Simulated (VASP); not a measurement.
# Hf (Hafnium) under strain

How does the pressure of Hf (Hafnium) answer to a change of volume? The bands are shown for each cell. All runs use PBE. Left out of this account: 1 further run (self-consistent run: a reference on another mesh). The start is a cell from a database of measured crystal structures.

Main program and level: VASP 6.6.1; PBE; plane waves and PAW (Hf_pv).

**1. The structure**

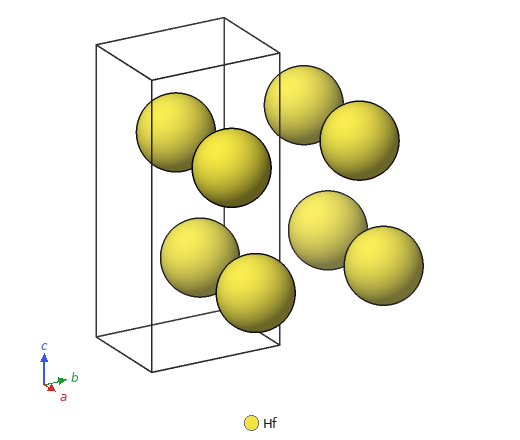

The cell as given, slightly off an axis (hafnium yellow). 2×2×1 cells are drawn.

Structure file:

```
Hf
1.0
     3.19670    0.00000    0.00000
    -1.59835    2.76842    0.00000
     0.00000    0.00000    5.05780
Hf
2
Cartesian
  0.0000 1.8456 1.2645
  1.5984 0.9228 3.7934
```

**2. Bands, cell as listed**

The mesh alone shows little of the dispersion and can miss band extrema, so KPOINTS_OPT adds a path through the symmetry points after the self-consistent cycle. PBE, the usual starting point, adds the gradient of the density.

Contents of INCAR:

```
SYSTEM = Hf
PREC = Accurate
ENCUT = 400
EDIFF = 1E-06
NELM = 100
ISMEAR = -1
SIGMA = 0.05
LREAL = .FALSE.
ALGO = Normal
GGA = PE
NBANDS = 22
LASPH = .TRUE.
LORBIT = 11
LWAVE = .FALSE.
LCHARG = .FALSE.
KPAR = 2
```

Contents of POSCAR:

```
Hf
1.0
    3.1967000000      0.0000000000      0.0000000000
   -1.5983500000      2.7684234083      0.0000000000
    0.0000000000      0.0000000000      5.0578000000
Hf
2
Direct
    0.3333333333      0.6666666667      0.2500000000
    0.6666666667      0.3333333333      0.7500000000
```

Contents of KPOINTS:

```
Automatic mesh
0
Gamma
14 14 8
0 0 0
```

Contents of KPOINTS_OPT:

```
Line mode
16
Line-mode
Reciprocal
  0.00000000   0.00000000   0.00000000 GAMMA
  0.50000000   0.00000000   0.00000000 M

  0.50000000   0.00000000   0.00000000 M
  0.33333333   0.33333333   0.00000000 K

  0.33333333   0.33333333   0.00000000 K
  0.00000000   0.00000000   0.00000000 GAMMA

  0.00000000   0.00000000   0.00000000 GAMMA
  0.00000000   0.00000000   0.50000000 A

  0.00000000   0.00000000   0.50000000 A
  0.50000000   0.00000000   0.50000000 L

  0.50000000   0.00000000   0.50000000 L
  0.33333333   0.33333333   0.50000000 H

  0.33333333   0.33333333   0.50000000 H
  0.00000000   0.00000000   0.50000000 A

  0.50000000   0.00000000   0.50000000 L
  0.50000000   0.00000000   0.00000000 M

  0.33333333   0.33333333   0.00000000 K
  0.33333333   0.33333333   0.50000000 H
```

Potentials, in the order of the species: Hf_pv (PBE family, release 64).

Command:

```bash
$ mpirun -np 2 vasp_std
```

The program printed:

```text
[banner, memory and clock lines left out]
running    2 mpi-ranks, on    1 nodes
 distrk:  each k-point on    1 cores,    2 groups
 distr:  one band on    1 cores,    1 groups

 POSCAR found type information on POSCAR Hf
 POSCAR found :  1 types and       2 ions
 LDA part: xc-table for (Slater+PW92), standard interpolation
 POSCAR, INCAR and KPOINTS ok, starting setup
 FFT: planning ... GRIDC
 FFT: planning ... GRID_SOFT
 FFT: planning ... GRID
 WAVECAR not read
 entering main loop
       N       E                     dE             d eps       ncg     rms          rms(c)
DAV:   1     0.563077862935E+02    0.56308E+02   -0.91551E+03  5336   0.706E+02
DAV:   2    -0.184121055330E+02   -0.74720E+02   -0.71681E+02  6346   0.203E+02
DAV:   3    -0.205571508164E+02   -0.21450E+01   -0.21348E+01  6624   0.240E+01
DAV:   4    -0.205705598032E+02   -0.13409E-01   -0.13407E-01  6396   0.230E+00
DAV:   5    -0.205706765329E+02   -0.11673E-03   -0.11673E-03  6710   0.190E-01    0.649E+01
DAV:   6    -0.200468915851E+02    0.52378E+00   -0.36978E-01  6270   0.348E+00    0.385E+01
DAV:   7    -0.198648318606E+02    0.18206E+00   -0.67183E-01  6462   0.441E+00    0.187E+00
DAV:   8    -0.198552943142E+02    0.95375E-02   -0.53207E-02  6160   0.119E+00    0.131E-01
DAV:   9    -0.198555100920E+02   -0.21578E-03   -0.21136E-03  6592   0.246E-01    0.128E-01
DAV:  10    -0.198554907958E+02    0.19296E-04   -0.88887E-05  6222   0.528E-02    0.101E-01
DAV:  11    -0.198554928459E+02   -0.20501E-05   -0.66291E-06  6548   0.150E-02    0.183E-02
DAV:  12    -0.198554931466E+02   -0.30071E-06   -0.41765E-07  4402   0.379E-03
   1 F= -.19855493E+02 E0= -.19850051E+02  d E =-.108853E-01
 Start KPOINTS_OPT (optional k-point list driver)
k-point batch [1-120\144]
       N       E                     dE             ncg
DAV:   1    -0.251269716496E+05   -0.81899E+05     5352
DAV:   2    -0.340129337762E+05   -0.88860E+04     6360
DAV:   3    -0.342804593304E+05   -0.26753E+03     6572
DAV:   4    -0.342825101096E+05   -0.20508E+01     6508
DAV:   5    -0.342825305443E+05   -0.20435E-01     6460
DAV:   6    -0.342825308065E+05   -0.26220E-03     6460
DAV:   7    -0.342825308099E+05   -0.34150E-05     5556
DAV:   8    -0.342825308102E+05   -0.27833E-06     4330
k-point batch [121-144\144]
       N       E                     dE             ncg
DAV:   1     0.405692352666E+05   -0.22689E+05     1056
DAV:   2     0.386994902611E+05   -0.18697E+04     1266
DAV:   3     0.386426348391E+05   -0.56855E+02     1338
DAV:   4     0.386422197094E+05   -0.41513E+00     1268
DAV:   5     0.386422156794E+05   -0.40299E-02     1358
DAV:   6     0.386422156221E+05   -0.57310E-04     1278
DAV:   7     0.386422156212E+05   -0.91746E-06     1136
```

The job ended after 55 s (2 MPI ranks of AMD EPYC 7R43, shared host; peak memory 0.41 GiB; 1.8 min of CPU time).

The logs omit lines about the potential files and the build; timing stands in the text.

Parts of OUTCAR (step 2):

```text
ion  position               nearest neighbor table
   1  0.333  0.667  0.250-   2 3.13   2 3.13   2 3.13   2 3.13   2 3.13   2 3.13
   2  0.667  0.333  0.750-   1 3.13   1 3.13   1 3.13   1 3.13   1 3.13   1 3.13

  LATTYP: Found a hexagonal cell.
 ALAT       =     3.1967000000
 C/A-ratio  =     1.5821941377

 Subroutine GETGRP returns: Found 24 space group operations
 (whereof 12 operations were pure point group operations)

The static configuration has the point symmetry D_3d.
 The point group associated with its full space group is D_6h.

 Found    120 irreducible k-points:

   k-points           NKPTS =    120   k-points in BZ     NKDIM =    120   number of bands    NBANDS=     22

   dimension x,y,z NGX =    24 NGY =   24 NGZ =   36
   dimension x,y,z NGXF=    48 NGYF=   48 NGZF=   72

   ENCUT  =  400.0 eV  29.40 Ry    5.42 a.u.   5.21  5.21  8.25*2*pi/ulx,y,z

   NELECT =      20.0000    total number of electrons

 k-points in reciprocal lattice and weights: Automatic mesh
   0.00000000  0.00000000  0.00000000       0.001
   0.07142857 -0.00000000  0.00000000       0.004
   0.14285714 -0.00000000  0.00000000       0.004
   0.21428571 -0.00000000  0.00000000       0.004
   0.28571429 -0.00000000  0.00000000       0.004
   0.35714286 -0.00000000  0.00000000       0.004
   0.42857143 -0.00000000  0.00000000       0.004
   0.50000000 -0.00000000  0.00000000       0.002
   0.07142857  0.07142857  0.00000000       0.004
[...]
0.28571429  0.28571429  0.50000000       0.004
   0.35714286  0.28571429  0.50000000       0.004

 average (electrostatic) potential at core
       1 -37.3905       2 -37.3905

 E-fermi :   4.9185

 k-point     1 :       0.0000    0.0000    0.0000
  band No.  band energies     occupation
    ...
      4     -25.2932      2.00000
      5     -25.2869      2.00000
      6     -25.2869      2.00000
      7      -2.4638      2.00000
      8       1.2089      2.00000
      9       5.5562      0.00001
     10       6.0978      0.00000
     11       6.0978      0.00000
     12       6.3737      0.00000
     13       6.9186      0.00000
    ...

 k-point     2 :       0.0714   -0.0000    0.0000
  band No.  band energies     occupation
    ...
      4     -25.3168      2.00000
      5     -25.2993      2.00000
      6     -25.2907      2.00000
      7      -2.3092      2.00000
      8       1.3617      2.00000
      9       5.3508      0.00035
     10       5.6923      0.00000
     11       6.2432      0.00000
     12       6.6699      0.00000
     13       6.7673      0.00000
    ...

 k-point     3 :       0.1429   -0.0000    0.0000
  band No.  band energies     occupation
    ...
      5     -25.3176      2.00000
      6     -25.3018      2.00000
      7      -1.8620      2.00000
      8       1.7849      2.00000
      9       4.8294      1.71212
     10       5.0975      0.05424
     11       6.3125      0.00000
     12       6.6736      0.00000
     13       6.9559      0.00000
     14       7.0512      0.00000
    ...

  Total        0.0789199      0.0789199      0.0156292      0.0000000     -0.0000000     -0.0000000
  in kB        2.8248853      2.8248853      0.5594372      0.0000000     -0.0000000     -0.0000000
  external PRESSURE =       2.0697359 kB  Pullay stress =       0.0000000 kB

  energy-cutoff  :      400.00
  volume of cell :       44.76
      direct lattice vectors                 reciprocal lattice vectors
     3.196700000  0.000000000  0.000000000     0.312822598  0.180608211  0.000000000
    -1.598350000  2.768423408  0.000000000     0.000000000  0.361216423  0.000000000
     0.000000000  0.000000000  5.057800000     0.000000000  0.000000000  0.197714421

 POSITION                                       TOTAL-FORCE (eV/Angst)
 -----------------------------------------------------------------------------------
     -0.00000      1.84562      1.26445         0.000000     -0.000000      0.000000
      1.59835      0.92281      3.79335        -0.000000      0.000000      0.000000
 -----------------------------------------------------------------------------------
    total drift:                               -0.000000      0.000000     -0.000000

  FREE ENERGIE OF THE ION-ELECTRON SYSTEM (eV)
  ---------------------------------------------------
  free  energy   TOTEN  =       -19.8554931466 eV

  energy  without entropy=      -19.8446078885  energy(sigma->0) =      -19.85005052

 total charge
# of ion       s       p       d       tot
------------------------------------------
    1        0.394   6.385   1.546   8.325
    2        0.394   6.385   1.546   8.325
--------------------------------------------------
tot          0.787  12.770   3.093  16.650

[... 3 further parts left out ...]
```

Spin-orbit coupling is off here; with elements this heavy it splits and shifts levels by tenths of an eV or more. Harder data sets than Hf_pv exist (the GW ones), and pressures, volumes and forces can shift noticeably with them.

This step gave:

- SCF cycles: 12
- electrons: 20
- bands: 22
- irreducible k-points: 120
- symmetry operations: 24
- free energy (TOTEN): -19.86 eV
- energy at zero smearing: -19.85 eV
- Fermi energy: 4.918 eV
- pressure: 0.2070 GPa
- metallic: yes

Electronic bands along the path, in eV, zero at the Fermi level; # counts the bands kept:

```tsv
point	#1	#2	#3	#4	#5	#6	#7	#8
Γ	-7.38	-3.71	0.64	1.18	1.18	1.46	2.00	2.00
M	-3.35	-2.75	-2.23	-0.81	0.79	0.87	1.68	5.89
K	-2.13	-1.80	-1.80	-1.44	0.37	0.37	2.05	5.20
Γ	-7.38	-3.71	0.64	1.18	1.18	1.46	2.00	2.00
A	-5.40	-5.40	0.14	0.14	1.07	1.07	1.07	1.07
L	-3.41	-3.41	-0.99	-0.99	1.17	1.17	2.65	2.65
H	-1.77	-1.77	-1.46	-1.46	-0.20	-0.20	2.52	2.52
A	-5.40	-5.40	0.14	0.14	1.07	1.07	1.07	1.07
jump to L	-3.41	-3.41	-0.99	-0.99	1.17	1.17	2.65	2.65
M	-3.35	-2.75	-2.23	-0.81	0.79	0.87	1.68	5.89
jump to K	-2.13	-1.80	-1.80	-1.44	0.37	0.37	2.05	5.20
H	-1.77	-1.77	-1.46	-1.46	-0.20	-0.20	2.52	2.52
```

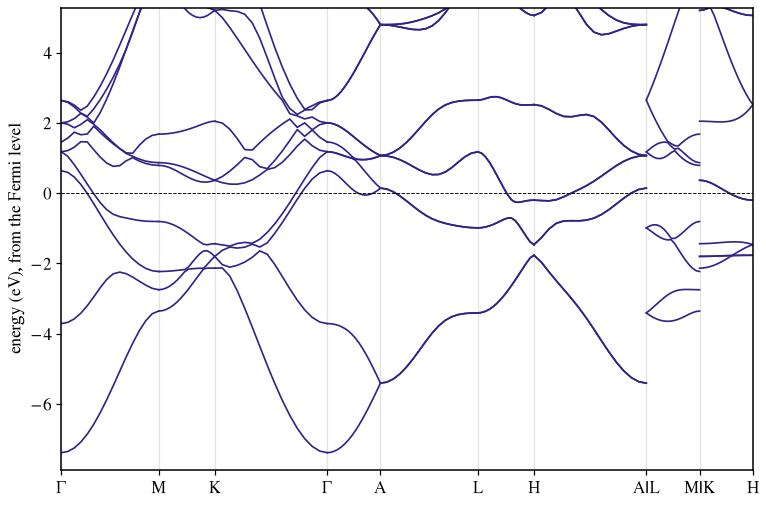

Electronic bands along the path.

There is no gap at this level.

**3. Bands, volume times 1.04**

The cell is expanded evenly, with fractional positions held.

INCAR is that of step 2.

Contents of POSCAR:

```
Hf
1.0
    3.2387666662      0.0000000000      0.0000000000
   -1.6193833331      2.8048542099      0.0000000000
    0.0000000000      0.0000000000      5.1243576326
Hf
2
Direct
    0.3333333333      0.6666666667      0.2500000000
    0.6666666667      0.3333333333      0.7500000000
```

KPOINTS is that of step 2.

KPOINTS_OPT is that of step 2.

Command:

```bash
$ mpirun -np 2 vasp_std
```

The program printed:

```text
[... set-up lines as in an earlier step ...]
 entering main loop
       N       E                     dE             d eps       ncg     rms          rms(c)
DAV:   1     0.542502080485E+02    0.54250E+02   -0.92784E+03  5336   0.705E+02
DAV:   2    -0.184169917580E+02   -0.72667E+02   -0.69784E+02  6386   0.199E+02
DAV:   3    -0.205854438622E+02   -0.21685E+01   -0.21551E+01  6618   0.239E+01
DAV:   4    -0.206000112983E+02   -0.14567E-01   -0.14565E-01  6426   0.236E+00
DAV:   5    -0.206001479571E+02   -0.13666E-03   -0.13666E-03  6634   0.204E-01    0.632E+01
DAV:   6    -0.200380112854E+02    0.56214E+00   -0.40864E-01  6180   0.360E+00    0.374E+01
DAV:   7    -0.198456000076E+02    0.19241E+00   -0.70690E-01  6450   0.449E+00    0.182E+00
DAV:   8    -0.198353953873E+02    0.10205E-01   -0.58411E-02  6076   0.123E+00    0.188E-01
DAV:   9    -0.198356227113E+02   -0.22732E-03   -0.22118E-03  6682   0.256E-01    0.126E-01
DAV:  10    -0.198356012305E+02    0.21481E-04   -0.98521E-05  6126   0.550E-02    0.942E-02
DAV:  11    -0.198356036299E+02   -0.23995E-05   -0.68705E-06  6532   0.151E-02    0.166E-02
DAV:  12    -0.198356038852E+02   -0.25531E-06   -0.44271E-07  4224   0.388E-03
   1 F= -.19835604E+02 E0= -.19829577E+02  d E =-.120546E-01
 Start KPOINTS_OPT (optional k-point list driver)
k-point batch [1-120\144]
       N       E                     dE             ncg
DAV:   1    -0.258374866099E+05   -0.81196E+05     5328
DAV:   2    -0.347430910221E+05   -0.89056E+04     6450
DAV:   3    -0.350197349620E+05   -0.27664E+03     6666
DAV:   4    -0.350219406232E+05   -0.22057E+01     6514
DAV:   5    -0.350219633914E+05   -0.22768E-01     6642
DAV:   6    -0.350219636966E+05   -0.30522E-03     6512
DAV:   7    -0.350219637007E+05   -0.41586E-05     5466
DAV:   8    -0.350219637011E+05   -0.39712E-06     4450
k-point batch [121-144\144]
       N       E                     dE             ncg
DAV:   1     0.410642689395E+05   -0.22071E+05     1072
DAV:   2     0.392516904503E+05   -0.18126E+04     1274
DAV:   3     0.391981084885E+05   -0.53582E+02     1282
DAV:   4     0.391977032762E+05   -0.40521E+00     1284
DAV:   5     0.391976987897E+05   -0.44865E-02     1362
DAV:   6     0.391976987232E+05   -0.66489E-04     1252
DAV:   7     0.391976987221E+05   -0.11924E-05     1204
DAV:   8     0.391976987220E+05   -0.93867E-07      826
```

It took 56 s on 2 MPI ranks; peak memory 0.41 GiB.

From OUTCAR (step 3):

```text
  LATTYP: Found a hexagonal cell.
 ALAT       =     3.2387666662
 C/A-ratio  =     1.5821941377

 Found    120 irreducible k-points:

   ENCUT  =  400.0 eV  29.40 Ry    5.42 a.u.   5.28  5.28  8.36*2*pi/ulx,y,z

   NELECT =      20.0000    total number of electrons

 E-fermi :   4.6526

 k-point     1 :       0.0000    0.0000    0.0000
  band No.  band energies     occupation
    ...
      4     -25.7065      2.00000
      5     -25.6984      2.00000
      6     -25.6984      2.00000
      7      -2.5966      2.00000
      8       1.0587      2.00000
      9       5.1597      0.00008
     10       5.8173      0.00000
     11       5.8173      0.00000
     12       6.0772      0.00000
     13       6.5947      0.00000
    ...

 k-point     2 :       0.0714    0.0000    0.0000
  band No.  band energies     occupation
    ...
      4     -25.7242      2.00000
      5     -25.7118      2.00000
      6     -25.7017      2.00000
      7      -2.4490      2.00000
      8       1.2053      2.00000
      9       4.9745      0.00319
     10       5.4304      0.00000
     11       5.9556      0.00000
     12       6.3588      0.00000
     13       6.4513      0.00000
    ...

  Total       -1.0741962     -1.0741962     -1.1734719      0.0000000      0.0000000      0.0000000
  in kB      -36.9713074    -36.9713074    -40.3881434      0.0000000      0.0000000      0.0000000
  external PRESSURE =     -38.1102527 kB  Pullay stress =       0.0000000 kB

  energy-cutoff  :      400.00
  volume of cell :       46.55
      direct lattice vectors                 reciprocal lattice vectors
     3.238766666  0.000000000  0.000000000     0.308759507  0.178262385  0.000000000
    -1.619383333  2.804854210  0.000000000     0.000000000  0.356524769  0.000000000
     0.000000000  0.000000000  5.124357633     0.000000000  0.000000000  0.195146411

 POSITION                                       TOTAL-FORCE (eV/Angst)
 -----------------------------------------------------------------------------------
     -0.00000      1.86990      1.28109        -0.000000     -0.000000      0.000000
      1.61938      0.93495      3.84327         0.000000      0.000000      0.000000
 -----------------------------------------------------------------------------------
    total drift:                               -0.000000      0.000000     -0.000000

  FREE ENERGIE OF THE ION-ELECTRON SYSTEM (eV)
  ---------------------------------------------------
  free  energy   TOTEN  =       -19.8356038852 eV

  energy  without entropy=      -19.8235493337  energy(sigma->0) =      -19.82957661

 total charge
# of ion       s       p       d       tot
------------------------------------------
    1        0.385   6.369   1.500   8.253
    2        0.385   6.369   1.500   8.253
--------------------------------------------------
tot          0.769  12.737   3.000  16.506

[... 4 parts as in an earlier step ...]

[... 7 further parts left out ...]
```

Numbers from this step:

```
free energy (TOTEN)     : -19.84 eV
energy at zero smearing : -19.83 eV
Fermi energy            : 4.653 eV
pressure                : -3.811 GPa
```

Electronic bands along the path, in eV, zero at the Fermi level; # counts the bands kept:

```tsv
point	#1	#2	#3	#4	#5	#6	#7	#8
Γ	-7.25	-3.59	0.51	1.16	1.16	1.42	1.94	1.94
M	-3.29	-2.61	-2.11	-0.86	0.79	0.82	1.60	5.63
K	-2.00	-1.78	-1.78	-1.41	0.35	0.35	1.96	4.98
Γ	-7.25	-3.59	0.51	1.16	1.16	1.42	1.94	1.94
A	-5.34	-5.34	0.15	0.15	1.06	1.06	1.06	1.06
L	-3.29	-3.29	-0.93	-0.93	1.05	1.05	2.56	2.56
H	-1.70	-1.70	-1.41	-1.41	-0.24	-0.24	2.44	2.44
A	-5.34	-5.34	0.15	0.15	1.06	1.06	1.06	1.06
jump to L	-3.29	-3.29	-0.93	-0.93	1.05	1.05	2.56	2.56
M	-3.29	-2.61	-2.11	-0.86	0.79	0.82	1.60	5.63
jump to K	-2.00	-1.78	-1.78	-1.41	0.35	0.35	1.96	4.98
H	-1.70	-1.70	-1.41	-1.41	-0.24	-0.24	2.44	2.44
```

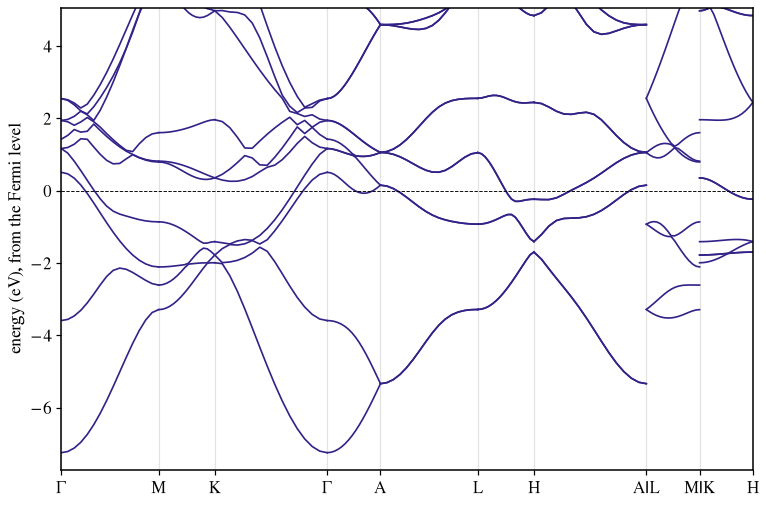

Electronic bands along the path.

 The pressure is -3.81 GPa.

Between step 2 and this run (cell volume +4.0 %) the value for the pressure moves from 0.207 GPa to -3.81 GPa.

(Part 1 of 3 ends here.)

[Lines on the potential files, build, host, timing and source positions are cut from VASP's logs without a mark.]

[Logs are printed without paths, hosts, clocks, repeated set-up lines and the standing remarks that a program may print on its own settings, such as how far it seeks lower states.]

[Hosts, paths, dates, database ids (printed as entryN), source tags and the programs' standing remarks are cut or masked in the printed files.]

[A measured line is paired with the nearest computed mode of its activity, which favours agreement.]

[In band tables of VASP the shares of atoms and orbitals are scaled to a sum of 1 inside the atoms' spheres.]
